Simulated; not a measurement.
GdSF: single-point calculation

- system: GdSF (P4/nmm, 6 atoms in the cell)
- method: DFT PBE, scalar-relativistic, plane waves, PAW; levels and slopes on a dense k mesh at the converged density, spin-polarised

The structure derives from an entry of the Crystallography Open Database. Figures and captions count atoms from 1; the log counts them from 0 in places.

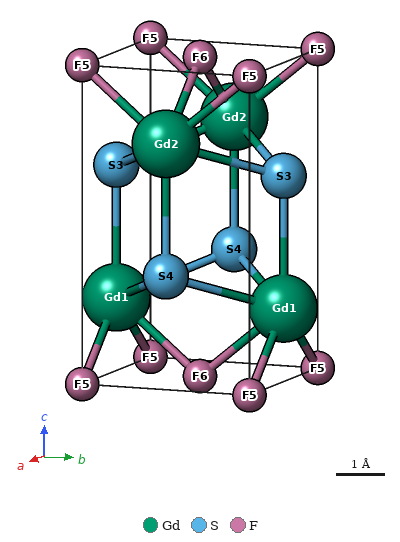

**Figure 1.** The structure as given in the input (ball-and-stick view of the cell of the calculation, seen slightly off an axis; atoms are numbered from 1 in the order of the input). An atom can appear more than once, as a periodic image.

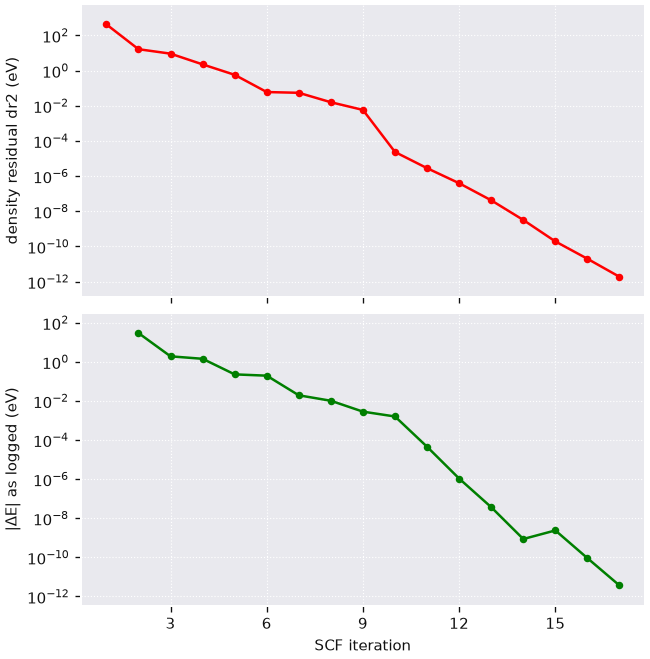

**Figure 2.** Convergence of the self-consistent field: density residual dr2 and size of the energy change against the SCF iteration. The residual falls at every step.

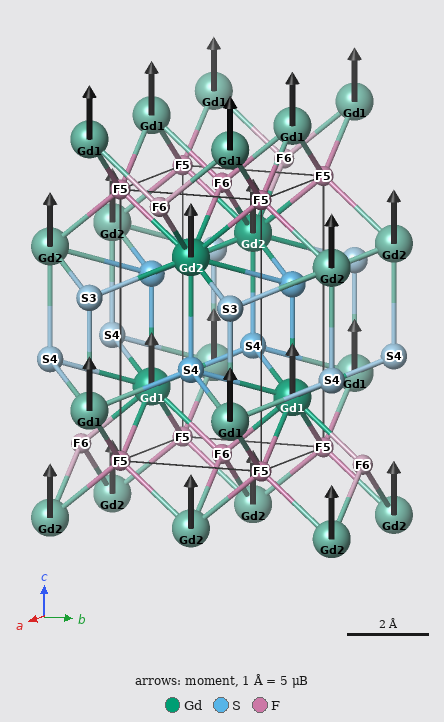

**Figure 3.** Magnetic moments of the sites as black arrows (ball-and-stick view of the cell of the calculation, seen slightly off an axis; neighbours outside the cell are drawn fainter; atoms are numbered from 1 in the order of the input); small moments hardly show. The run is collinear, so the axis drawn is arbitrary. Site moments: Gd1, Gd2 (6.85 μB). They are counted near the atoms and needn't add up to the moment of the cell.

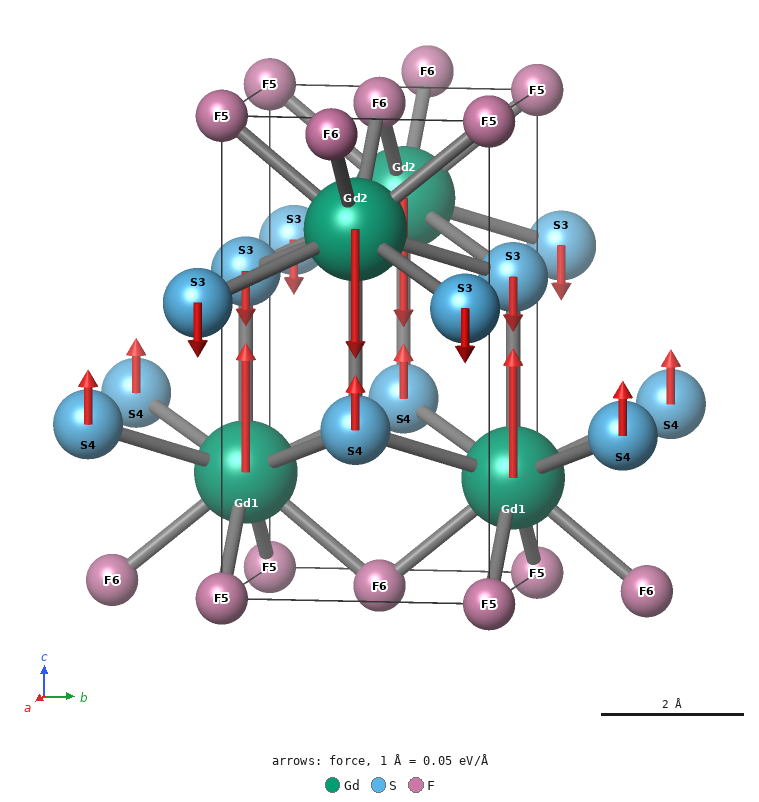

**Figure 4.** Forces on the atoms as red arrows (ball-and-stick view of the cell of the calculation, seen slightly off an axis; bonded neighbours outside the cell are drawn too; atoms are numbered from 1 in the order of the input). The largest act on Gd1, Gd2 (0.09 eV/Å); S3, S4 (0.04 eV/Å). The geometry is not a stationary point of this energy.

The input that produced these results follows, with the program's output.

## Input file
```yaml
crystal:
  lattice:
    - [3.8297, 0.0, 0.0]
    - [0.0, 3.8297, 0.0]
    - [0.0, 0.0, 6.8529]
  atoms:
    - { symbol: Gd, position: [0.5, 0.0, 0.2295], spin: 7.0 }
    - { symbol: Gd, position: [0.0, 0.5, 0.7705], spin: 7.0 }
    - { symbol: S, position: [0.5, 0.0, 0.645] }
    - { symbol: S, position: [0.0, 0.5, 0.355] }
    - { symbol: F, position: [0.0, 0.0, 0.0] }
    - { symbol: F, position: [0.5, 0.5, 0.0] }
basis:
  ecutwfc: 420
kpoints:
  mp_grid: { grid: [10, 10, 6] }
hamiltonian:
  xc: pbe
  pseudopotentials: { kind: paw }
scf:
  occupations: { method: gaussian, width: 0.05 }
output:
  forces: true
  eigenvalues: true
  eigenstates:
    nscf_kmesh: { grid: [28, 28, 16] }
    top_band: c6
    de_dk: true
    localisation: true
  stress: true
  populations: true
checkpoint:
  write: ck
  compress: false
  write_wavefunctions: false
  write_every: 100000
magnetization:
  spin_polarized: true
```

Run as:
```bash
dft run input.yaml --threads 2 --pin off --max-ram 5120MiB --backend cpu --events-out ev --progress --plain --runs-dir out
```

## What the program printed
```
Gd: projections on atomic orbitals take those of the free atom [Kr 4d10] 4f7 5s2 5p6 5d1 6s2, of charge +0.00 (hamiltonian.pseudopotentials.projection_atoms); the dataset's partial waves leave at most 2.5e-4 of an orbital's norm unspanned inside its sphere
Engine: dft, aarch64-unknown-linux-gnu
Pseudopotentials: kind: paw
Pseudopotential: Gd, paw, valence charge 18, recommended cutoff 420 eV (normal), Gd.paw
Pseudopotential: S, paw, valence charge 6, recommended cutoff 420 eV (normal), S.paw
Pseudopotential: F, paw, valence charge 7, recommended cutoff 420 eV (normal), F.paw
Functional definition: PBE
  parameter kappa = 0.804
  parameter beta = 0.06672455060314922
  exchange = pbe_x(kappa = kappa, mu = beta*pi^2/3)
  correlation = pbe_c(beta = beta)
Crystal: 6 atoms, lattice volume = 100.509 Å³
Basis set: ecut = 420 eV, 1951 PW (Γ), exchange–correlation on 54×54×96 points (8 copies of the dense FFT grid, shifted against one another)
Bands: 46, of which v1, the nominal top of the filled ones, is band 31 counted from 1 (30 counted from 0)
Symmetry: 16 space group operations
Space group: P4/nmm (ITA 129), of the structure as read, at distance tolerance 4.6e-5 Å
Magnetic group: BNS 129.411 (UNI 1071), of the structure as read, at distance tolerance 4.6e-5 Å
k-points: 84 of 600
Non-local potential: Gd, projectors of the file, l = 0: 3, l = 1: 2, l = 2: 2, l = 3: 3
Non-local potential: S, projectors of the file, l = 0: 2, l = 1: 2, l = 2: 2
Non-local potential: F, projectors of the file, l = 0: 2, l = 1: 2, l = 2: 1
PAW form: soft (Blöchl's): semilocal exchange-correlation on the pseudo side does not see the compensation charge
PAW one-centre angular grid: Gd, 590 points (default); XC on 64 Gauss nodes
PAW one-centre angular grid: S, 110 points (default); XC on 64 Gauss nodes
PAW one-centre angular grid: F, 110 points (default); XC on 64 Gauss nodes
Initial density: superposition of atomic densities (chi_scale 0.1, normalization cell, long waves kept (reshape's long-wave potential 0.88 eV rms))
Starting moments: Σ|m| = 14 μB on 2 of 6 sites
Initial wavefunctions: pseudopotential atomic-orbital guess
Functional: x = pbe(κ = 0.804, μ = 0.2195149727645171), c = pbe(β = 0.06672455060314922)
SCF iter   1: F=—  HF=-22131.099656 eV  |F-HF|=—  |Δ(HF+E_count)|=         —  Δρ=2.43e-1 (↑2.43e-1 ↓2.41e-1)  dr2=4.26e2  dr2_m=4.95e-2  M=13.353 μB ∫|m|=13.535 μB  β_m=0.30  ethr=3.10e-3  ⟨swp⟩=6.6  Hψ=31250  notcnv=0  defer=2
Mixer restart at iter 1: flushing history
preconditioner: auto → Kerker (q_TF=auto, 2.517 Å⁻¹)  [metal: Δε(μ)=0.001 eV  Ē_g=11.622 eV  σ=0.050 eV  W_gap=0.02  n_scr=36 (ndim 8)  ℏωp=28.2 eV  f_vac=0.000  D(μ)=9.14/eV (n_scr^D=116)]
spin=Collinear: Kerker preconditioning applied to the charge; magnetization (m = ρ↑ − ρ↓) channel mixes plain (no charge-response kernel on spin).
SCF iter   2: F=—  HF=-22101.411740 eV  |F-HF|=—  |Δ(HF+E_count)|=    2.97e1  Δρ=5.70e-2 (↑5.70e-2 ↓5.41e-2)  dr2=1.65e1  dr2_m=3.71e-1  M=14.000 μB ∫|m|=14.000 μB  β_m=0.29  ethr=3.10e-3  ⟨swp⟩=4.6  Hψ=26706  notcnv=0  defer=865
preconditioner: auto → Resta (q_TF=auto, 2.517 Å⁻¹)  ε∞=6.7  [insulator: Δε(μ)=0.588 eV  Ē_g=11.829 eV  σ=0.050 eV  W_gap=1.00  n_scr=36 (ndim 8)  ℏωp=28.2 eV  f_vac=0.000  D(μ)=0.00/eV (n_scr^D=0)  ε∞_Penn≈6.7]
spin=Collinear: Resta preconditioning applied to the charge; magnetization (m = ρ↑ − ρ↓) channel mixes plain (no charge-response kernel on spin).
SCF iter   3: F=—  HF=-22099.505643 eV  |F-HF|=—  |Δ(HF+E_count)|=    1.91e0  Δρ=3.38e-2 (↑3.38e-2 ↓3.09e-2)  dr2=9.21e0  dr2_m=2.54e-1  M=14.000 μB ∫|m|=14.000 μB  β_m=0.51  ethr=3.10e-3  ⟨swp⟩=3.1  Hψ=17280  notcnv=0  defer=840
SCF iter   4: F=—  HF=-22098.072893 eV  |F-HF|=—  |Δ(HF+E_count)|=    1.43e0  Δρ=1.69e-2 (↑1.63e-2 ↓1.69e-2)  dr2=2.26e0  dr2_m=2.21e-2  M=14.000 μB ∫|m|=14.003 μB  β_m=0.59  ethr=3.10e-3  ⟨swp⟩=3.7  Hψ=17438  notcnv=0  defer=839
SCF iter   5: F=—  HF=-22097.844467 eV  |F-HF|=—  |Δ(HF+E_count)|=   2.28e-1  Δρ=8.86e-3 (↑8.86e-3 ↓6.90e-3)  dr2=5.76e-1  dr2_m=4.47e-3  M=14.000 μB ∫|m|=14.007 μB  β_m=0.67  ethr=3.10e-3  ⟨swp⟩=3.2  Hψ=13523  notcnv=0  defer=848
SCF iter   6: F=—  HF=-22097.648563 eV  |F-HF|=—  |Δ(HF+E_count)|=   1.96e-1  Δρ=3.91e-3 (↑3.91e-3 ↓3.07e-3)  dr2=6.04e-2  dr2_m=3.88e-3  M=14.000 μB ∫|m|=14.051 μB  β_m=0.80  ethr=9.29e-4  ⟨swp⟩=3.7  Hψ=14610  notcnv=0  defer=849
SCF iter   7: F=—  HF=-22097.667988 eV  |F-HF|=—  |Δ(HF+E_count)|=   1.94e-2  Δρ=2.58e-3 (↑2.58e-3 ↓2.18e-3)  dr2=5.47e-2  dr2_m=2.61e-4  M=14.000 μB ∫|m|=14.040 μB  β_m=0.90  ethr=9.74e-5  ⟨swp⟩=2.2  Hψ=15146  notcnv=0  defer=847
SCF iter   8: F=—  HF=-22097.657824 eV  |F-HF|=—  |Δ(HF+E_count)|=   1.02e-2  Δρ=1.50e-3 (↑1.34e-3 ↓1.50e-3)  dr2=1.59e-2  dr2_m=9.71e-5  M=14.000 μB ∫|m|=14.037 μB  β_m=0.91  ethr=8.82e-5  ⟨swp⟩=2.8  Hψ=10634  notcnv=0  defer=847
SCF iter   9: F=—  HF=-22097.654996 eV  |F-HF|=—  |Δ(HF+E_count)|=   2.83e-3  Δρ=8.91e-4 (↑8.43e-4 ↓8.91e-4)  dr2=5.81e-3  dr2_m=3.39e-5  M=14.000 μB ∫|m|=14.037 μB  β_m=0.95  ethr=2.56e-5  ⟨swp⟩=1.6  Hψ=8684  notcnv=0  defer=847
SCF iter  10: F=—  HF=-22097.653400 eV  |F-HF|=—  |Δ(HF+E_count)|=   1.60e-3  Δρ=8.64e-5 (↑8.06e-5 ↓8.64e-5)  dr2=2.35e-5  dr2_m=1.18e-7  M=14.000 μB ∫|m|=14.038 μB  β_m=0.98  ethr=9.38e-6  ⟨swp⟩=2.3  Hψ=12502  notcnv=0  defer=850
SCF iter  11: F=—  HF=-22097.653355 eV  |F-HF|=—  |Δ(HF+E_count)|=   4.52e-5  Δρ=2.81e-5 (↑2.42e-5 ↓2.81e-5)  dr2=2.83e-6  dr2_m=3.10e-8  M=14.000 μB ∫|m|=14.037 μB  β_m=0.99  ethr=3.80e-8  ⟨swp⟩=2.1  Hψ=13413  notcnv=0  defer=848
SCF iter  12: F=—  HF=-22097.653356 eV  |F-HF|=—  |Δ(HF+E_count)|=   1.07e-6  Δρ=1.33e-5 (↑1.14e-5 ↓1.33e-5)  dr2=3.94e-7  dr2_m=3.00e-9  M=14.000 μB ∫|m|=14.037 μB  β_m=0.94  ethr=4.56e-9  ⟨swp⟩=2.0  Hψ=12561  notcnv=0  defer=848
SCF iter  13: F=—  HF=-22097.653356 eV  |F-HF|=—  |Δ(HF+E_count)|=   3.68e-8  Δρ=3.88e-6 (↑3.88e-6 ↓3.33e-6)  dr2=4.21e-8  dr2_m=2.06e-10  M=14.000 μB ∫|m|=14.037 μB  β_m=0.86  ethr=6.35e-10  ⟨swp⟩=2.0  Hψ=12348  notcnv=0  defer=848
SCF iter  14: F=—  HF=-22097.653356 eV  |F-HF|=—  |Δ(HF+E_count)|=  8.66e-10  Δρ=1.14e-6 (↑9.03e-7 ↓1.14e-6)  dr2=3.21e-9  dr2_m=4.75e-11  M=14.000 μB ∫|m|=14.037 μB  β_m=0.93  ethr=6.78e-11  ⟨swp⟩=2.0  Hψ=12592  notcnv=0  defer=848
SCF iter  15: F=—  HF=-22097.653356 eV  |F-HF|=—  |Δ(HF+E_count)|=   2.38e-9  Δρ=2.35e-7 (↑1.99e-7 ↓2.35e-7)  dr2=1.93e-10  dr2_m=3.68e-12  M=14.000 μB ∫|m|=14.037 μB  β_m=0.94  ethr=5.18e-12  ⟨swp⟩=2.1  Hψ=11806  notcnv=0  defer=848
SCF iter  16: F=—  HF=-22097.653356 eV  |F-HF|=—  |Δ(HF+E_count)|=  9.09e-11  Δρ=9.00e-8 (↑9.00e-8 ↓7.39e-8)  dr2=1.99e-11  dr2_m=1.41e-13  M=14.000 μB ∫|m|=14.037 μB  β_m=0.97  ethr=1.00e-12  ⟨swp⟩=2.4  Hψ=11698  notcnv=0  defer=848
SCF iter  17: F=-22097.653356 eV  HF=-22097.653356 eV  |F-HF|=3.64e-12  |Δ(HF+E_count)|=  3.64e-12  Δρ=3.04e-8 (↑1.99e-8 ↓3.04e-8)  dr2=1.88e-12  dr2_m=6.35e-14  M=14.000 μB ∫|m|=14.037 μB  ethr=1.00e-12  ⟨swp⟩=13.8  Hψ=48469  notcnv=0
SCF 1 converged in 17 iterations: F = -22097.653356 eV  dr2 = 1.88e-12
  greatest PAW one-centre occupation: 0.999 electrons in one spin orbital (limit 2), on the Gd atom at site 1 (counted from 0), in its partial waves of l = 0
NSCF: frozen V_eff on 1080 k-points
SCF converged after 17 iterations
Magnetization: 14.0000 μB (38.0000 up, 24.0000 down)
Absolute magnetization: 14.0373 μB (∫|ρ↑−ρ↓|, with the PAW one-centre terms)
Spin contamination: 0.0174 ħ² per cell (⟨S²⟩ above its minimum at these occupations)
Per-site moments (μB) at R_I (Å): [(6.85037875084042, 1.0221483120097834), (6.850378750840419, 1.0221483120097834), (-0.001082584507533036, 1.172034968823131), (-0.0010825845075342479, 1.1720349688231313), (0.004553654106005207, 1.0221483120097834), (0.004553654106005167, 1.0221483120097834)]
Free energy (F): -22097.653356 eV
Harris-Foulkes:  -22097.653356 eV  (|F-HF|=3.64e-12)
Internal energy: -22097.653356 eV  (E = F + TS)
E sigma→0 (E₀):  -22097.653356 eV
Fermi energy:    11.684735 eV
--- Per-component energies (eV) ---
  E_band       = -8.870653
  E_kinetic    = 1435.331666
  E_local      = -5580.025086  (includes V_loc(G=0)·N_el)
  E_nonlocal   = 782.829631
  E_hartree    = 2297.031304
  E_xc         = -824.619236
  E_vxc        = -890.921058  (∫ρ·V_xc dr)
  E_paw        = -14501.157658  (= ΣΔE_a)
  E_vpaw       = -350.152494  (= ΣTr[D̂ρ^β])
  E_aug_tail   = 0.004115  (compensation charges beyond the density's cutoff)
  E_ewald      = -5707.048093
  E_smearing   = -0.000000  (= −TS)
  E_closure    = -0.000000  (closes the sum)
  Σ components = -22097.653356   (vs F -22097.653356, Δ=0.00e0)
--- Forces (eV/Å), atoms counted from 1 ---
  atom   1  Gd     0.00000000     0.00000000     0.09196685
  atom   2  Gd     0.00000000     0.00000000    -0.09196685
  atom   3  S      0.00000000     0.00000000    -0.03912314
  atom   4  S      0.00000000     0.00000000     0.03912314
  atom   5  F      0.00000000     0.00000000     0.00000000
  atom   6  F      0.00000000     0.00000000    -0.00000000
  max |Σ_I F_I| component: 1.36e-20 eV/Å
--- Stress (GPa, compression-positive) ---
        1.945598       0.000000       0.000000
        0.000000       1.945598       0.000000
        0.000000       0.000000       2.301747
  P = ⅓ Tr σ = 2.0643 GPa (20.643 kbar)
--- Band table (eV; the first three rows and the last of 168) ---
  k-point 0 ↑: bands = ["-33.1834", "-33.1710", "-13.3592", "-12.3577", "-10.5302", "-10.5302", "-10.5269", "-10.4764", "-10.4764", "-10.0766", "-0.8977", "-0.0871", "4.9115", "4.9115", "5.1875", "5.2983", "6.4388", "6.4388", "7.2620", "7.2620", "7.3211", "7.3480", "7.3511", "7.3581", "7.3581", "7.3709", "7.4198", "7.4198", "7.4709", "7.5165", "7.5308", "7.5308", "8.1824", "9.5115", "9.5115", "10.7777", "11.1373", "11.1373", "12.2427", "14.0597", "14.7186", "14.9227", "15.2614", "15.4675", "16.4782", "16.5067"]
  k-point 1 ↑: bands = ["-33.1830", "-33.1714", "-13.3582", "-12.3576", "-10.5491", "-10.5281", "-10.5281", "-10.4785", "-10.4785", "-10.0536", "-0.9272", "-0.0498", "4.9128", "4.9128", "5.1618", "5.2973", "6.4332", "6.4332", "7.2651", "7.2651", "7.3251", "7.3482", "7.3482", "7.3492", "7.3541", "7.3697", "7.4263", "7.4263", "7.4654", "7.4738", "7.5326", "7.5326", "8.2795", "9.5276", "9.5276", "10.5831", "11.1256", "11.1256", "12.3378", "13.9202", "14.7513", "14.9932", "15.2211", "15.7995", "16.5286", "16.5286"]
  k-point 2 ↑: bands = ["-33.1821", "-33.1723", "-13.3560", "-12.3576", "-10.5883", "-10.5233", "-10.5233", "-10.4834", "-10.4834", "-10.0128", "-0.9801", "0.0192", "4.9152", "4.9152", "5.1098", "5.2945", "6.4224", "6.4224", "7.2735", "7.2735", "7.3289", "7.3289", "7.3351", "7.3523", "7.3611", "7.3664", "7.4076", "7.4367", "7.4367", "7.4533", "7.5361", "7.5361", "8.4887", "9.5607", "9.5607", "10.1908", "11.1011", "11.1011", "12.5951", "13.5780", "14.8428", "15.1144", "15.1627", "16.3794", "16.5900", "16.5900"]
  k-point 83 ↓: bands = ["-30.0950", "-30.0950", "-12.8757", "-12.8757", "-8.5561", "-8.5561", "-8.3926", "-8.3926", "-8.1381", "-8.1381", "-0.0882", "-0.0882", "4.6519", "4.6519", "5.7731", "5.7731", "6.8262", "6.8262", "7.7980", "7.7980", "9.6669", "9.6669", "10.0603", "10.0603", "12.5077", "12.5077", "12.5444", "12.5444", "12.5610", "12.5610", "12.5968", "12.5968", "12.6622", "12.6622", "12.6643", "12.6643", "12.6805", "12.6805", "16.6953", "16.6953", "17.5723", "17.5723", "17.7629", "17.7629", "18.2000", "18.2000"]
--- Löwdin populations: 6 sites ---
  site symbol       q [e]    m [muB]
     0     Gd     17.1701     6.9873
     1     Gd     17.1701     6.9873
     2      S      6.3456     0.0023
     3      S      6.3456     0.0023
     4      F      7.4223     0.0075
     5      F      7.4223     0.0075
  spilling = 0.001999 (of n_electrons = 62.000000)
--- Fermi surface from the table of eigenstates not read: the table's bands end at the surface's level or under it (raise output.eigenstates.top_band) ---
```

## Summary

```json
{"quantity": "outcome", "value": "converged"}
{"quantity": "space group (tolerance 0.01 Å)", "value": "P4/nmm (129)"}
{"quantity": "electrons treated", "value": "62"}
{"quantity": "free energy", "value": "−22097.6534 eV"}
{"quantity": "Fermi energy", "value": "11.685 eV"}
{"quantity": "gap on the k-point mesh", "value": "1.09 eV"}
{"quantity": "net moment of the cell", "value": "14.00 μB"}
{"quantity": "integrated absolute moment", "value": "14.04 μB"}
{"quantity": "pressure", "value": "2.06 GPa"}
{"quantity": "largest force (length of the vector)", "value": "0.092 eV/Å"}
{"quantity": "hardware", "value": "2 threads of Arm Neoverse V1, 112 GiB of memory available, shared host"}
{"quantity": "wall time", "value": "4.4 min (CPU time 8.7 min)"}
{"quantity": "peak memory", "value": "3.1 GiB"}
```

Semilocal DFT without U tends to delocalise the f electrons of such compounds and to underestimate the gap.
